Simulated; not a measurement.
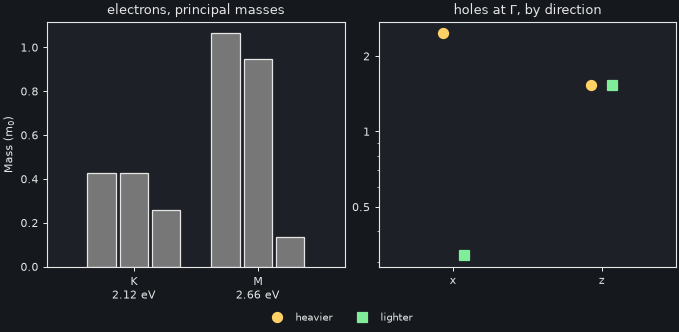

Effective masses at the band extrema of wurtzite SiC, space group P6_3mc, 4 atoms in the cell, in a cell relaxed beforehand (a = 3.076 Å, c = 5.048 Å (hexagonal axes)), in units of the free-electron mass, from finite differences of the levels. Left, the three principal masses of each conduction valley, with its energy above the valence top; right, the masses of the bands that meet at the valence top.

Method: PBEsol, all-electron LAPW, no spin polarisation, no spin-orbit coupling, 8×8×6 k mesh.

Question: What are the masses of the lowest valley?

Answer: It lies at K, 2.12 eV above the valence top, with one mass of 0.259 and two of 0.428. Its 2 equivalent valleys give a density-of-states mass N^(2/3) (m1 m2 m3)^(1/3) = 0.575.

Question: How do the hole masses depend on direction?

Answer: Along x (in the plane) 2.48 and 0.32; along z (along c) 1.53 and 1.53.

Not shown: a further valence band at Γ, 0.113 eV under the top.

```
valley  energy (eV)  valleys     m1     m2     m3
     K         2.12        2  0.428  0.428  0.259
     M         2.66        3   1.06  0.947  0.137
```

LDA, GGA and most meta-GGA functionals understate gaps. Without spin-orbit coupling the bands that meet at the top aren't the heavy and light holes of experiment. An understated gap makes light masses too light.

Time and hardware: the run behind this (4 atoms in its input) took 32 s of wall time on one thread of Arm Neoverse V1, with a peak memory of 0.3 GiB. Launch command: `dft run input.yaml --threads 1 --pin off --max-ram 3072MiB --backend cpu --events-out ev --progress --plain --runs-dir out`. The host was shared, so the time is rough. The program was a development build.
